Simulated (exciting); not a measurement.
# S K-edge absorption of K2S, all-electron BSE, part 3 of 3

Aim: the S K absorption edge of K2S with the electron–hole interaction treated explicitly, and what each term of the kernel does.

exciting sodium; X-ray absorption, core-level Bethe-Salpeter equation, exchange and statically screened direct term, Tamm-Dancoff, all-electron LAPW+lo PBEsol.

So far. Step 6 (Exchange alone): Maxima (height): 3.6 eV (0.47), 7.6 eV (0.99), 9.7 eV (0.44), 12.0 eV (0.47) and 19.1 eV (0.59); 2 lower ones aren't listed. The spectrum is that of the independent-particle run within 1 %. Step 7 (Another input): Wall time by task: scrgeneigvec 3.8 s, scrwritepmat 2 s, screen 6.5 s, scrcoulint 2.3 min, bse 7.4 s.

### 8. Shipped basis

Changed against the first singlet run: added local orbitals (Ha) from 0.9 to none.

input.xml

```
<input>
  <title>K2S</title>
  <structure speciespath="." autormt="false" epslat="1.0e-5">
    <crystal>
      <basevect>0.0000000000 6.9834828923 6.9834828923</basevect>
      <basevect>6.9834828923 0.0000000000 6.9834828923</basevect>
      <basevect>6.9834828923 6.9834828923 0.0000000000</basevect>
    </crystal>
    <species speciesfile="K.xml" rmt="2.464">
      <atom coord="0.7500000000 0.7500000000 0.7500000000"/>
      <atom coord="0.2500000000 0.2500000000 0.2500000000"/>
    </species>
    <species speciesfile="S.xml" rmt="2.300">
      <atom coord="0.0000000000 0.0000000000 0.0000000000"/>
    </species>
  </structure>
  <groundstate do="skip" xctype="GGA_PBE_SOL" ngridk="3 3 3" rgkmax="7" gmaxvr="14" nempty="8" swidth="0.001" maxscl="100" epsengy="1e-5"/>
  <xs xstype="BSE" ngridk="3 3 3" ngridq="3 3 3" vkloff="0.097 0.273 0.493" rgkmax="7" nempty="49" gqmax="3" lmaxapwwf="5" lmaxemat="2" broad="0.01654" tevout="true">
    <energywindow intv="87.569 89.186" points="439"/>
    <screening screentype="full" nempty="75"/>
    <BSE xas="true" xasspecies="2" xasatom="1" xasedge="K" bsetype="singlet" nstlxas="1 45"/>
    <qpointset>
      <qpoint>0 0 0</qpoint>
    </qpointset>
    <plan>
      <doonly task="xsgeneigvec"/>
      <doonly task="writepmatxs"/>
      <doonly task="scrgeneigvec"/>
      <doonly task="scrwritepmat"/>
      <doonly task="screen"/>
      <doonly task="scrcoulint"/>
      <doonly task="exccoulint"/>
    </plan>
  </xs>
</input>
```

input.xml for the last start (plan only)

```
  <plan>
    <doonly task="bse"/>
  </plan>
```

Launch:

```sh
> OMP_NUM_THREADS=1 mpirun -n 4 exciting
> OMP_NUM_THREADS=4 exciting
```

Numbers of over 12 decimals in the logs are rounded to 6 here.

The program printed:

```text
| EXCITING SODIUM started for task xsgeneigvec ( 301)                          =
One-shot GS runs for BSE calculations
One-shot GS runs for k+qmt/2 grids
Info(xsgeneigvec): Generating eigenvectors for Q-point      1
Info(xsgeneigvec): Generation of eigenvectors finished
| EXCITING SODIUM started for task writepmatxs ( 320)                          =
Info(writepmatxs): Momentum matrix elements finished
| EXCITING SODIUM started for task scrgeneigvec ( 401)                         =
One-shot GS runs for BSE calculations
One-shot GS runs for k+qmt/2 grids
[...]
Info(setup_bse_block): Setting up RR part of hamiltonian
Info(setup_bse_block): Singlet spin state
Info(bse): Diagonalizing RR Hamiltonian (TDA)
Info(bse): Invoking Lapack routine ZHEEVR
      2430 eigen solutions found in the interval:
         i1=       1 i2=    2430
Info(bse): Writing excition energies and oscillator strengths to text file.
Info(makespectrum_dist): Making spectrum using formula for coupling with time reversed AR basis.
Info(makespectrum_dist): Using formalism for vanishing momentum transfer.
Info(writederived): Writing quantities derived from the macroscopic dielectric function.
Info(bselauncher): Spectrum finished for iqmt=  1
Info(bselauncher): All done for BSE type singlet
```

Elapsed: 9.8 min, on 4 MPI ranks of Arm Neoverse V2, shared host.

Wall time by task: xsgeneigvec 3.3 s, writepmatxs 3.5 s, scrgeneigvec 2.6 s, scrwritepmat 1.9 s, screen 23 s, scrcoulint 2.2 min, exccoulint 6.8 min, bse 8 s.

The spectrum differs from the singlet run by 9 % r.m.s. The first bright state moves from -0.17 to -0.08 eV. The lowest bare transition of this run lies at 0.53 eV, against 0.44. The linearised basis grows poor far above its energy parameter.

| E (eV) | first run | this run |
| --- | --- | --- |
| -4.0 | 0.03 | 0.02 |
| -3.0 | 0.04 | 0.04 |
| -2.0 | 0.07 | 0.07 |
| -1.0 | 0.20 | 0.17 |
| 0.0 | 0.95 | 0.86 |
| 1.0 | 0.55 | 0.56 |
| 2.0 | 0.94 | 0.89 |
| 3.0 | 0.65 | 0.64 |
| 4.0 | 0.73 | 0.68 |
| 5.0 | 0.89 | 0.85 |
| 6.0 | 0.62 | 0.65 |
| 7.0 | 0.29 | 0.29 |
| 8.0 | 0.28 | 0.26 |
| 9.0 | 0.28 | 0.27 |
| 10.0 | 0.26 | 0.23 |
| 11.0 | 0.31 | 0.30 |
| 12.0 | 0.22 | 0.19 |
| 13.0 | 0.22 | 0.19 |
| 14.0 | 0.24 | 0.21 |
| 15.0 | 0.27 | 0.22 |
| 16.0 | 0.39 | 0.31 |
| 17.0 | 0.37 | 0.30 |
| 18.0 | 0.42 | 0.36 |
| 19.0 | 0.25 | 0.26 |
| 20.0 | 0.21 | 0.18 |
| 21.0 | 0.23 | 0.20 |
| 22.0 | 0.25 | 0.21 |

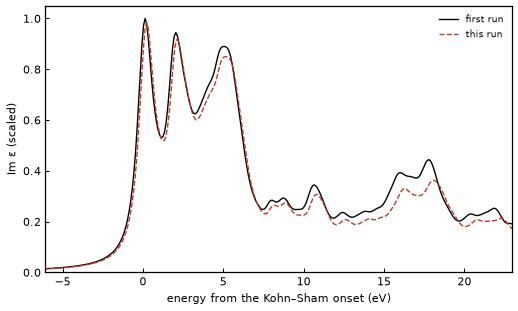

This run beside the first singlet run.

### 9. From independent particles to the full kernel

| level | curve passes 0.15 (eV) | highest maximum (eV) | its height |
| --- | --- | --- | --- |
| IP | 0.9 | 7.6 | 0.99 |
| RPA | 0.9 | 7.6 | 0.99 |
| singlet | -1.2 | 0.1 | 1.00 |

| E (eV) | IP | RPA | singlet |
| --- | --- | --- | --- |
| -4.0 | 0.01 | 0.01 | 0.03 |
| -3.0 | 0.01 | 0.01 | 0.04 |
| -2.0 | 0.02 | 0.02 | 0.07 |
| -1.0 | 0.03 | 0.03 | 0.20 |
| 0.0 | 0.05 | 0.05 | 0.95 |
| 1.0 | 0.18 | 0.18 | 0.55 |
| 2.0 | 0.27 | 0.27 | 0.94 |
| 3.0 | 0.32 | 0.32 | 0.65 |
| 4.0 | 0.43 | 0.43 | 0.73 |
| 5.0 | 0.45 | 0.45 | 0.89 |
| 6.0 | 0.51 | 0.51 | 0.62 |
| 7.0 | 0.78 | 0.78 | 0.29 |
| 8.0 | 0.81 | 0.81 | 0.28 |
| 9.0 | 0.38 | 0.38 | 0.28 |
| 10.0 | 0.41 | 0.41 | 0.26 |
| 11.0 | 0.30 | 0.30 | 0.31 |
| 12.0 | 0.46 | 0.46 | 0.22 |
| 13.0 | 0.26 | 0.26 | 0.22 |
| 14.0 | 0.25 | 0.25 | 0.24 |
| 15.0 | 0.26 | 0.26 | 0.27 |
| 16.0 | 0.25 | 0.25 | 0.39 |
| 17.0 | 0.36 | 0.36 | 0.37 |
| 18.0 | 0.40 | 0.40 | 0.42 |
| 19.0 | 0.59 | 0.59 | 0.25 |
| 20.0 | 0.49 | 0.49 | 0.21 |
| 21.0 | 0.36 | 0.36 | 0.23 |
| 22.0 | 0.38 | 0.38 | 0.25 |

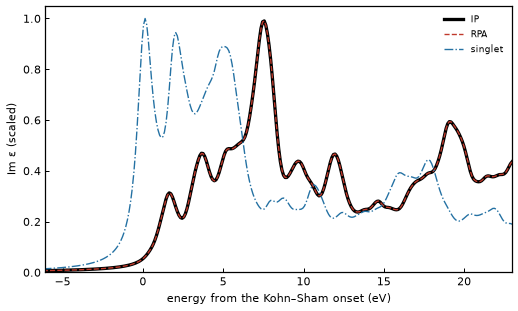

The spectrum at each level.

### 10. Outcome

| Item | Value |
| --- | --- |
| absorber and edge | S K, atom 3 |
| surroundings | 8 K at 3.20 Å (cubic, site symmetry m-3m) |
| first bright state | -0.17 eV from the Kohn–Sham onset, on this mesh |
| highest maximum | 0.1 eV |
| cost of the BSE run | 10 min on 4 MPI ranks of Arm Neoverse V2, shared host; the last task ran on as many threads |

What this shows: Is a core exciton bound? Undecided on this mesh: the first bright state (over 5 % of the brightest) lies at -0.17 eV from the Kohn–Sham onset and at -0.61 eV from the lowest bare transition of its own mesh; weaker or dark states reach down to -0.71 eV. Changing the added local orbitals (Ha) from 0.9 to none alters the spectrum by 9 % r.m.s. Exchange alone changes the independent-particle spectrum by 0.1 % r.m.s. Binding energies aren't converged on 27 k points, and fine structure above the first lines is partly noise of the mesh. The kernel cutoff is low for a compact core orbital, so the effect of exchange is a lower bound. The zero comes from the unshifted 3×3×3 ground-state mesh; it is exact only where the band minimum lies on that mesh. The Kohn–Sham onset, 2395 eV, is no photon energy (tabulated edge of the element: 2472 eV): the scale needs a rigid shift. Bands and screening come from semilocal DFT, whose small gap overscreens. Vibrations and energy-dependent lifetimes are left out. The structure is a published determination, not relaxed.

[Banner, clock and machine lines of the logs are left out without a mark of their own.]

[Logs are printed without paths, hosts, clocks, repeated set-up lines and the standing remarks that a program may print on its own settings, such as how far it seeks lower states.]

[Hosts, paths, dates, database ids (printed as entryN), source tags and the programs' standing remarks are cut or masked in the printed files.]
